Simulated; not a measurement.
# Dielectric function and optical constants of Sn

Aim: the dielectric function of Sn, and the optical constants that follow from it. The cell comes from an older database entry, whose edges can differ from later determinations, mostly by under a per cent.

Method: DFT, PBE, plane-wave PAW, default files, scalar-relativistic, independent-particle optical response without local fields.

The database entry behind the starting cell differs from later determinations by our own check (about 0.3 % short, nanocrystals), so it need not match the best structure at ambient conditions.

## (1) The starting structure

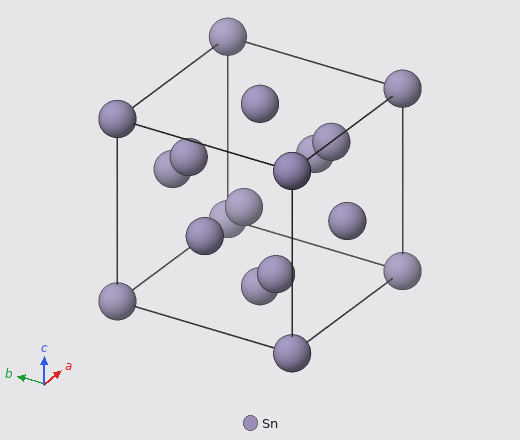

Start, viewed from a free direction; tin purple. This picture shows the conventional cell, with its axes. Some periodic images of atoms are drawn too.

As a file:

```cif
data_structure
_symmetry_space_group_name_H-M 'P 1'
_symmetry_Int_Tables_number 1
_cell_length_a 4.5726
_cell_length_b 4.5726
_cell_length_c 4.5726
_cell_angle_alpha 60.000
_cell_angle_beta 60.000
_cell_angle_gamma 60.000
_cell_volume 67.61
loop_
_atom_site_label
_atom_site_type_symbol
_atom_site_fract_x
_atom_site_fract_y
_atom_site_fract_z
_atom_site_occupancy
Sn1 Sn 0.75000 0.75000 0.75000 1
Sn2 Sn 0.50000 0.50000 0.50000 1
```

## (2) Ground state and bands

First the ground state: is it a metal or has it a gap?

This step: DFT, PBE, plane-wave PAW, default files, scalar-relativistic, ground state.

input.yaml reads:

```yaml
crystal:
  lattice:
    - [0.0, 3.2333428, 3.2333428]
    - [3.2333428, 0.0, 3.2333428]
    - [3.2333428, 3.2333428, 0.0]
  atoms:
    - { symbol: Sn, position: [0.75, 0.75, 0.75] }
    - { symbol: Sn, position: [0.5, 0.5, 0.5] }
kpoints:
  mp_grid: { grid: [6, 6, 6] }
  band_path:
    path:
      - [[0.0, 0.0, 0.0], [0.5, 0.0, 0.5], [0.5, 0.25, 0.75], [0.375, 0.375, 0.75], [0.0, 0.0, 0.0], [0.5, 0.5, 0.5], [0.625, 0.25, 0.625], [0.5, 0.25, 0.75], [0.5, 0.5, 0.5], [0.375, 0.375, 0.75]]
      - [[0.625, 0.25, 0.625], [0.5, 0.0, 0.5]]
    npoints: 6
scf:
  occupations: { method: fermi_dirac, width: 0.05 }
  n_extra_bands: 6
hamiltonian:
  xc: pbe
  pseudopotentials: { kind: paw }
output:
  forces: true
  stress: true
  populations: true
  write_bands: true
  write_density: true
  write_potential: true
  elf: true
  volumetric_format: npy
```

Run with:

```bash
$ dft run input.yaml --threads 4 --pin off --max-ram 8192MiB --backend cpu --events-out ev --progress --plain --runs-dir out
```

Numbers of over 12 decimals in the logs are rounded to 6 here.

What it wrote:

```text
scf.n_extra_bands = 6 over 14 filled bands (N_el = 28.0): the run solves 20 bands
Engine: dft, x86_64-unknown-linux-gnu
Pseudopotentials: kind: paw
Pseudopotential: Sn, paw, valence charge 14, recommended cutoff 420 eV (normal), Sn.paw
Functional definition: PBE
  parameter kappa = 0.804
  parameter beta = 0.066725
  exchange = pbe_x(kappa = kappa, mu = beta*pi^2/3)
  correlation = pbe_c(beta = beta)
Crystal: 2 atoms, lattice volume = 67.606 Å³
Basis set: ecut = 420 eV, 1363 PW (Γ), exchange–correlation on 64×64×64 points (8 copies of the dense FFT grid, shifted against one another)
Bands: 20, of which v1, the nominal top of the filled ones, is band 14 counted from 1 (13 counted from 0)
Symmetry: 48 space group operations
Space group: Fd-3m (ITA 227), of the structure as read, at distance tolerance 4.1e-5 Å
k-points: 16 of 216
Non-local potential: Sn, projectors of the file, l = 0: 2, l = 1: 2, l = 2: 2, l = 3: 2
PAW form: soft (Blöchl's): semilocal exchange-correlation on the pseudo side does not see the compensation charge
PAW one-centre angular grid: Sn, 590 points (default); XC on 64 Gauss nodes
Initial density: superposition of atomic densities (neutral atoms: chi_scale 0, normalization atom), corrected by the library's trained network
Initial wavefunctions: pseudopotential atomic-orbital guess
Functional: x = pbe(κ = 0.804, μ = 0.219515), c = pbe(β = 0.066725)
SCF iter   1: F=—  HF=-12048.325866 eV  |F-HF|=—  |Δ(HF+E_count)|=         —  Δρ=6.97e-4  dr2=2.07e-4  ethr=1.77e-3  ⟨swp⟩=6.2  Hψ=1727  notcnv=0
preconditioner: auto → none  [insulator: Δε(μ)=0.385 eV  Ē_g=21.610 eV  σ=0.050 eV  W_gap=0.63  n_scr=14 (ndim 8)  ℏωp=23.9 eV  f_vac=0.091  D(μ)=0.27/eV (n_scr^D=0)  ε∞_Penn≈2.2]
SCF iter   2: F=—  HF=-12048.324975 eV  |F-HF|=—  |Δ(HF+E_count)|=   8.91e-4  Δρ=4.61e-4  dr2=1.42e-4  ethr=7.39e-7  ⟨swp⟩=2.1  Hψ=686  notcnv=0  defer=3
SCF iter   3: F=—  HF=-12048.324993 eV  |F-HF|=—  |Δ(HF+E_count)|=   1.76e-5  Δρ=2.13e-4  dr2=2.82e-5  ethr=5.08e-7  ⟨swp⟩=2.1  Hψ=507  notcnv=0  defer=3
SCF iter   4: F=—  HF=-12048.325061 eV  |F-HF|=—  |Δ(HF+E_count)|=   6.78e-5  Δρ=7.36e-5  dr2=2.80e-6  ethr=1.01e-7  ⟨swp⟩=2.0  Hψ=528  notcnv=0  defer=3
SCF iter   5: F=—  HF=-12048.325061 eV  |F-HF|=—  |Δ(HF+E_count)|=   4.40e-7  Δρ=3.37e-5  dr2=5.61e-7  ethr=9.98e-9  ⟨swp⟩=2.0  Hψ=517  notcnv=0  defer=3
SCF iter   6: F=-12048.325061 eV  HF=-12048.325061 eV  |F-HF|=4.06e-8  |Δ(HF+E_count)|=   2.45e-7  Δρ=9.10e-6  dr2=3.77e-8  ethr=3.57e-10  ⟨swp⟩=10.8  Hψ=2418  notcnv=0
SCF 1 converged in 6 iterations: F = -12048.325061 eV  dr2 = 3.77e-8
  greatest PAW one-centre occupation: 0.990 electrons in one spin orbital (limit 2), on the Sn atom at site 1 (counted from 0), in its partial waves of l = 2
NSCF: frozen V_eff on 62 k-points
SCF converged after 6 iterations
Free energy (F): -12048.325061 eV
Harris-Foulkes:  -12048.325061 eV  (|F-HF|=4.06e-8)
Internal energy: -12048.322916 eV  (E = F + TS)
E sigma→0 (E₀):  -12048.323988 eV
Entropy (-TS):   -0.002145 eV (-1.072 meV/atom)
Fermi energy:    7.961222 eV
--- Per-component energies (eV) ---
  E_band       = -244.479888
  E_kinetic    = 375.407773
  E_local      = -2288.518780  (includes V_loc(G=0)·N_el)
  E_nonlocal   = -63.803121
  E_hartree    = 1320.104655
  E_xc         = -764.297508
  E_vxc        = -191.371312  (∫ρ·V_xc dr)
  E_paw        = -8276.193257  (= ΣΔE_a)
  E_vpaw       = -716.391869  (= ΣTr[D̂ρ^β])
  E_aug_tail   = -0.000001  (compensation charges beyond the density's cutoff)
  E_ewald      = -2351.022677
  E_smearing   = -0.002145  (= −TS)
  E_closure    = 0.000000  (closes the sum)
  Σ components = -12048.325061   (vs F -12048.325061, Δ=0.00e0)
--- Forces (eV/Å), atoms counted from 1 ---
  atom   1  Sn     0.00000000    -0.00000000    -0.00000000
  atom   2  Sn     0.00000000     0.00000000    -0.00000000
  max |Σ_I F_I| component: 2.31e-17 eV/Å
--- Stress (GPa, compression-positive) ---
        3.879524       0.000000      -0.000000
        0.000000       3.879524       0.000000
       -0.000000       0.000000       3.879524
  P = ⅓ Tr σ = 3.8795 GPa (38.795 kbar)
--- Band table (eV; the first three rows and the last of 16) ---
  k-point 0: bands = [... 10 lower, -2.7045, 7.4126, 8.0577, 8.0577, 8.0577, 10.1313, 10.1313, 10.1313, ... 2 higher]
  k-point 1: bands = [... 10 lower, -2.4347, 5.1773, 7.6070, 7.6070, 8.5576, 10.7041, 10.7041, 11.3601, ... 2 higher]
  k-point 2: bands = [... 10 lower, -1.6928, 2.8323, 7.0457, 7.0457, 8.1595, 11.1923, 11.1923, 13.6494, ... 2 higher]
  k-point 15: bands = [... 10 lower, 0.4715, 0.4715, 5.0118, 5.0118, 10.2703, 10.2703, 13.3675, 13.3675, ... 2 higher]
--- Löwdin populations: 2 sites ---
  site symbol       q [e]
     0     Sn     13.9745
     1     Sn     13.9745
  spilling = 0.001820 (of n_electrons = 28.000000)
```

The job ended after 1.6 s (4 threads of AMD EPYC 9R14 (Zen 4), shared host; peak memory 0.39 GiB; 3 s of CPU time).

Numbers from this step:

* free energy: -12048.3251 eV
* Fermi energy: 7.961 eV
* electrons: 28
* symmetry operations: 48
* pressure: 3.880 GPa
* volume: 67.61 Å³
* gap on the path: 0 eV

There are states at the Fermi level within the smearing, so the occupations stay smeared and the carriers get a Drude term. The cell is left with a pressure of 3.9 GPa, as it stands unrelaxed at this level.

The electronic bands at the labelled points (eV, zero at the Fermi level; # counts the bands kept):

```
    point      #1     #2     #3     #4    #5    #6    #7    #8
        Γ  -10.67  -0.55   0.10   0.10  0.10  2.17  2.17  2.17
        X   -7.54  -7.54  -2.49  -2.49  0.82  0.82  7.81  7.81
        W   -7.47  -7.47  -3.07  -3.07  3.47  3.47  4.05  4.05
        K   -7.94  -7.05  -3.41  -2.12  1.11  3.40  5.82  6.06
        Γ  -10.67  -0.55   0.10   0.10  0.10  2.17  2.17  2.17
        L   -9.02  -6.32  -1.12  -1.12  0.03  3.25  3.25  5.65
        U   -7.94  -7.05  -3.41  -2.12  1.11  3.40  5.82  6.06
        W   -7.47  -7.47  -3.07  -3.07  3.47  3.47  4.05  4.05
        L   -9.02  -6.32  -1.12  -1.12  0.03  3.25  3.25  5.65
        K   -7.94  -7.05  -3.41  -2.12  1.11  3.40  5.82  6.06
jump to U   -7.94  -7.05  -3.41  -2.12  1.11  3.40  5.82  6.06
        X   -7.54  -7.54  -2.49  -2.49  0.82  0.82  7.81  7.81
```

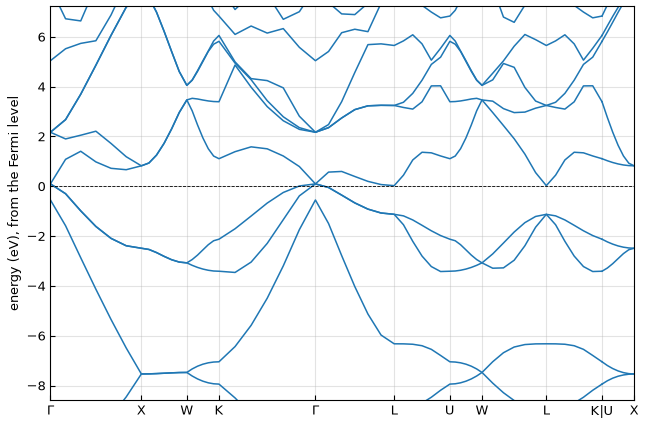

Electronic bands along the path.

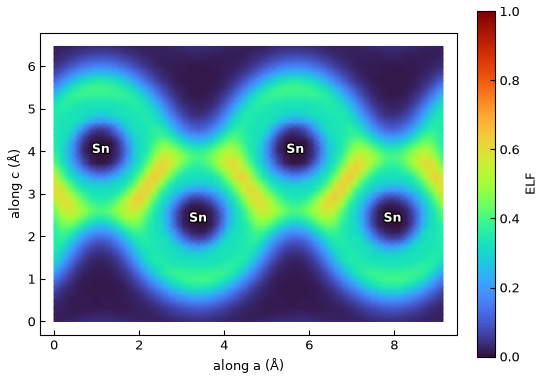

ELF in the ac plane of a cell with a along [110], b along [-110] and c along [001] of the cube at fractional y = 0.000, with atoms of Sn within 0.2 Å of it. It is the smooth field of the valence electrons, not physical close to the nuclei. The map starts off the cell's origin, so that atoms lie inside it.

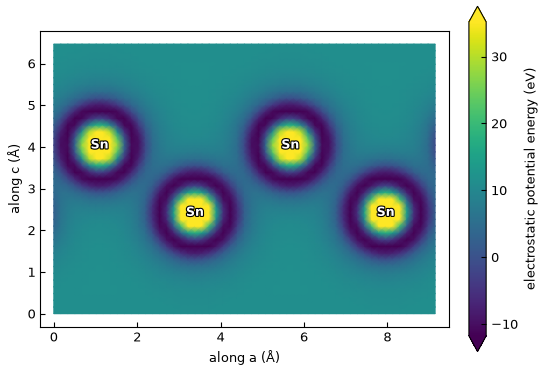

Electrostatic potential energy in the ac plane of a cell with a along [110], b along [-110] and c along [001] of the cube at fractional y = 0.000, with atoms of Sn within 0.2 Å of it. With pseudopotentials it is smooth inside the atoms' cores, unlike the true potential. The map starts off the cell's origin, so that atoms lie inside it.

## (3) Spectrum

With the density converged, the vertical transitions are summed over the zone.

This step: DFT, PBE, plane-wave PAW, default files, scalar-relativistic, independent-particle optical response without local fields.

input.yaml, the sections that differ from step 2:

```yaml
kpoints:
  mp_grid: { grid: [8, 8, 8] }
scf:
  occupations: { method: fermi_dirac, width: 0.05 }
output:
  optics:
    e_range: [0, 20]
    de: 0.05
    sigma: 0.1
    drude_damping: 0.03
    nscf_kmesh: { grid: [10, 10, 10] }
    bands: { spectra_wanted_up_to: 20 }
# crystal, hamiltonian: as in step 2
```

What it wrote:

```text
[...]
Crystal: 2 atoms, lattice volume = 67.606 Å³
Basis set: ecut = 420 eV, 1363 PW (Γ)
Bands: 18, of which v1, the nominal top of the filled ones, is band 14 counted from 1 (13 counted from 0)
[... 1 set-up line as in the run before ...]
[...]
k-points: 29 of 512
[...]
SCF iter   1: F=—  HF=-12048.352002 eV  |F-HF|=—  |Δ(HF+E_count)|=         —  Δρ=6.73e-4  dr2=3.08e-4  ethr=1.77e-3  ⟨swp⟩=6.1  Hψ=2795  notcnv=0
[...]
SCF iter   9: F=-12048.351114 eV  HF=-12048.351114 eV  |F-HF|=1.46e-11  |Δ(HF+E_count)|=  2.91e-11  Δρ=6.51e-8  dr2=2.02e-12  ethr=1.00e-12  ⟨swp⟩=3.0  Hψ=1444  notcnv=0
SCF 1 converged in 9 iterations: F = -12048.351114 eV  dr2 = 2.02e-12
[...]
NSCF: frozen V_eff on 47 k-points
output.optics: what the bands over the 51 summed would add to eps1, eps2 and the energy-loss function is held between a lower and an upper bound (6 Lanczos steps). eps1, eps2 and their loss function (loss_summed_bands) are given on every row as the summed bands alone make them. Along an axis, on a row where the two bounds hold the loss function to about 1 % of the greater of itself and 0.5 % of |1/eps|, its cell (loss_completed) is given, with the completed eps1 and eps2 that it is formed of (a cell that is left empty reads nan in the table and null in the record). The two bounds hold it so along every axis on all 400 rows up to 20.000 eV. [rest of the remark cut]
SCF converged after 9 iterations
Free energy (F): -12048.351114 eV
[...]
Internal energy: -12048.349539 eV  (E = F + TS)
E sigma→0 (E₀):  -12048.350327 eV
Entropy (-TS):   -0.001576 eV (-0.788 meV/atom)
Fermi energy:    7.955274 eV
[...]
--- Band table (eV; the first three rows and the last of 29) ---
  k-point 0: bands = [... 10 lower, -2.7090, 7.4073, 8.0531, 8.0531, 8.0531, 10.1285, 10.1285, 10.1285]
  k-point 1: bands = [... 10 lower, -2.5563, 5.8195, 7.7641, 7.7641, 8.5971, 10.4988, 10.4988, 10.8416]
  k-point 2: bands = [... 10 lower, -2.1148, 3.9291, 7.2899, 7.2899, 8.3511, 11.0371, 11.0371, 12.5250]
  k-point 28: bands = [... 10 lower, 0.4826, 0.4826, 4.8831, 4.8831, 11.4249, 11.4249, 12.0108, 12.0108]
```

Elapsed: 12 s, on 4 threads; peak memory 1 GiB.

Read-outs, printed or worked out from the files:

| Quantity | Value |
| --- | --- |
| main peak of the optical conductivity above 1 eV, first axis | 3.252 eV |
| centre of weight of the strongest loss peak in the window | 13.09 eV |
| Drude plasma energy, first axis | 0.8680 eV |
| bands summed | 51 |
| spectra valid up to | 31.14 eV |
| program's estimate of the k-sum error in Im epsilon | 0.22 % |
| electrons in the f-sum | 20.43 |

The Im ε, any direction has structure finer than the step of the table below, so its rows give means over 2 eV, whole bins alone (the curve runs from 0.3 to 20 eV). Peaks (eV: height): 1.2: 26.4, 3.2: 35.6.

Table of Im ε, any direction by photon energy; means over each step:

```
photon energy (eV)  Im ε, any direction
                 2                 19.3
                 4                 15.3
                 6                 3.01
                 8                 1.34
                10                0.601
                12                0.304
                14                0.168
                16               0.0829
                18               0.0492
```

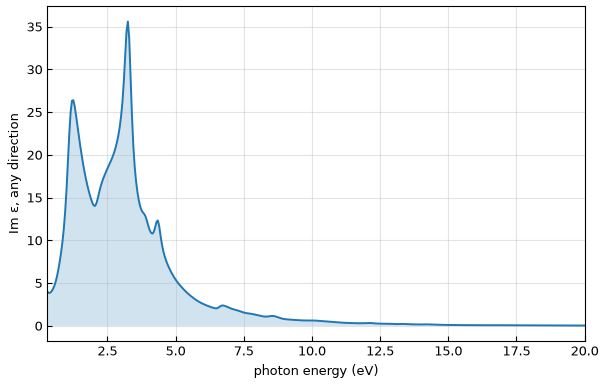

Im ε, any direction against photon energy.

The Re ε, any direction by photon energy:

```
photon energy (eV)  Re ε, any direction
                 2                 11.3
                 4                -7.28
                 6                -4.05
                 8                -1.92
                10               -0.777
                12               -0.157
                14                0.203
                16                0.473
                18                0.669
                20                0.840
```

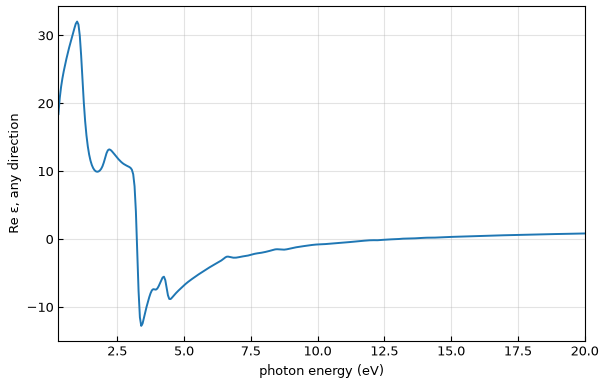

Re ε, any direction against photon energy.

Values under 1 per cm are given as 1. Table of absorption coefficient, any direction by photon energy:

```
photon energy (eV)  absorption coefficient, any direction (1/cm)
                 1                                         1.4e5
                 2                                         3.7e5
                 3                                         8.6e5
                 4                                         1.3e6
                 5                                         1.4e6
                 6                                         1.3e6
                 7                                         1.2e6
                 8                                         1.2e6
                 9                                         1.1e6
                10                                         9.5e5
                11                                         8.5e5
                12                                         6.2e5
                13                                         4.3e5
                14                                         2.4e5
                15                                         1.4e5
                16                                         91411
                17                                         82503
                18                                         52437
                19                                         42731
                20                                         39754
```

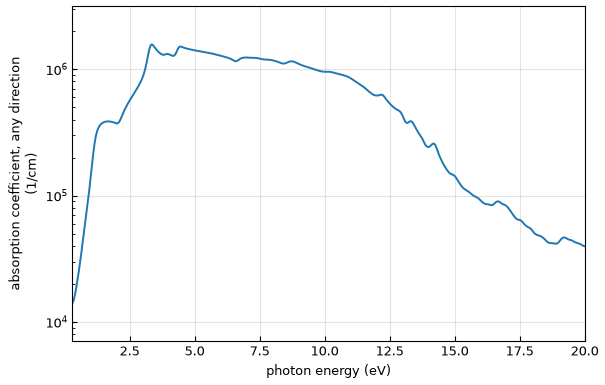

Absorption coefficient, any direction, plotted against photon energy.

The loss function −Im 1/ε at q → 0, any direction has structure finer than the step of the table below, so its rows give means over 2 eV, whole bins alone (the curve runs from 0.3 to 20 eV). Peaks (eV: height): 13.1: 4.64.

Table of loss function −Im 1/ε at q → 0, any direction by energy loss; means over each step:

```
energy loss (eV)  loss function −Im 1/ε at q → 0, any direction
               2                                         0.0357
               4                                         0.0531
               6                                          0.124
               8                                          0.249
              10                                          0.608
              12                                           2.51
              14                                           2.72
              16                                          0.403
              18                                          0.115
```

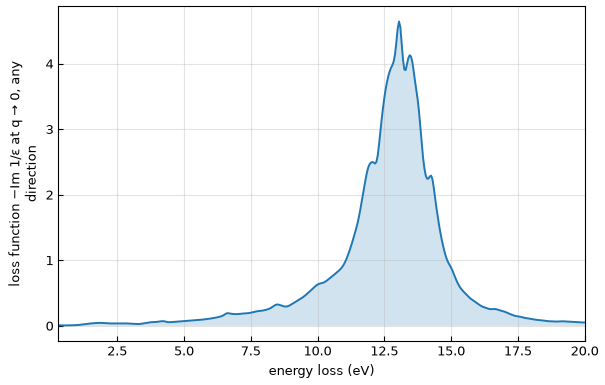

Loss function −Im 1/ε at q → 0, any direction against energy loss.

The reflectivity at normal incidence, any direction has structure finer than the step of the table below, so its rows give means over 1 eV, whole bins alone (the curve runs from 0.3 to 20 eV). Peaks (eV: height): 1.2: 54.0, 3.4: 68.0, 4.9: 66.6.

Reflectivity at normal incidence, any direction against photon energy; means over each step:

```
photon energy (eV)  reflectivity at normal incidence, any direction (%)
                 1                                                 50.3
                 2                                                 45.3
                 3                                                 55.6
                 4                                                 61.4
                 5                                                 66.5
                 6                                                 64.5
                 7                                                 57.0
                 8                                                 57.6
                 9                                                 57.1
                10                                                 51.6
                11                                                 50.5
                12                                                 39.2
                13                                                 27.0
                14                                                 14.9
                15                                                 7.36
                16                                                 3.51
                17                                                 1.92
                18                                                 1.03
                19                                                0.484
```

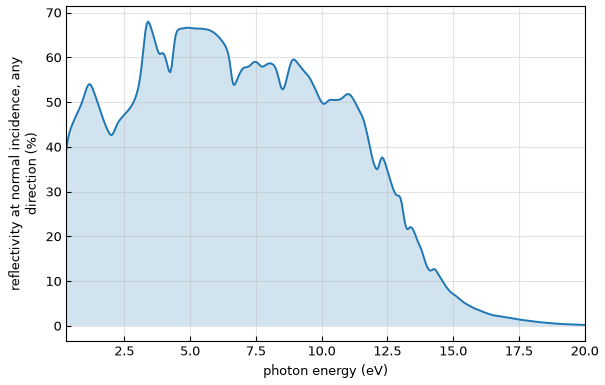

Reflectivity at normal incidence, any direction against photon energy.

From ε follow the optical constants at some laser and lamp lines:

```
wavelength (nm)     n      k  R (%)     1/α
           1550  5.50  0.778   48.6  159 nm
            633  3.79  1.887   42.8   27 nm
            532  4.13  2.066   46.0   20 nm
            450  4.14  2.463   49.0   15 nm
            405  4.39  3.037   54.1   11 nm
            365  2.76  4.508   68.0  6.4 nm
            248  0.97  2.784   66.6  7.1 nm
```

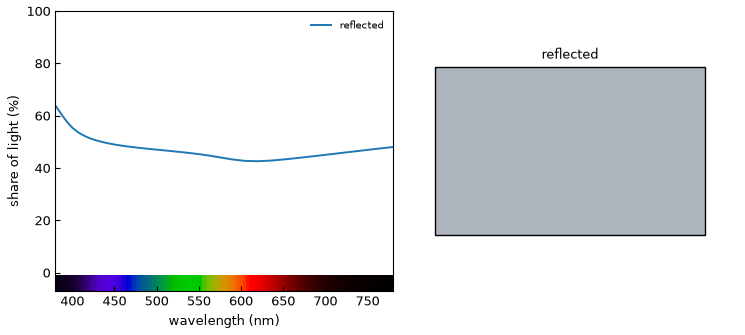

Light reflected across the visible range, with the colour that it makes of daylight (sRGB).

In reflection the computed colour is light grey: x = 0.302, y = 0.319, luminous reflectivity 45 %.

## (4) Outcome

| Property | Result |
| --- | --- |
| gap on the path | 0 eV |
| main peak of the optical conductivity above 1 eV, first axis | 3.25 eV |
| Drude plasma energy, first axis | 0.868 eV |
| centre of weight of the strongest loss peak in the window, first axis | 13.1 eV |

In words: At this level (PBE, independent particles) Sn is a semimetal or has a tiny gap, with few carriers whose number hangs on mesh and smearing, and a Drude plasma energy of 0.9 eV; it reflects 45 % at 550 nm. Along x the bare Drude plasma energy is 0.9 eV; Re ε first rises through zero at 0.17 eV, far lower, because interband transitions screen the carriers. Im ε is 8.9 there, so the loss peak at that energy is weak. The strongest loss structure up to 20 eV has its centre of weight at 13.1 eV; a free-electron gas of the 20.4 electrons in the f-sum would put its plasmon at 20.4 eV. In reflection the computed colour is light grey: x = 0.302, y = 0.319, luminous reflectivity 45 %. In the base run ε includes the program's bounded estimate of what the bands above those summed add. The carriers' damping of 0.03 eV is typed, not computed; at 0.8 eV the carriers give 1 % of Im ε along the first axis; the rest comes from the sum over bands, which at low energy also holds close bands and the noise of the mesh. Spin-orbit coupling is left out although heavy atoms are present. Bands touch or overlap by little at this level, so the carriers are few and their weight hangs on smearing, mesh and functional. The Fermi-Dirac width of 0.05 eV acts as an electron temperature of 580 K in the carriers' term.

[Logs are printed without paths, hosts, clocks, repeated set-up lines and the standing remarks that a program may print on its own settings, such as how far it seeks lower states.]

[Hosts, paths, dates, database ids (printed as entryN), source tags and the programs' standing remarks are cut or masked in the printed files.]
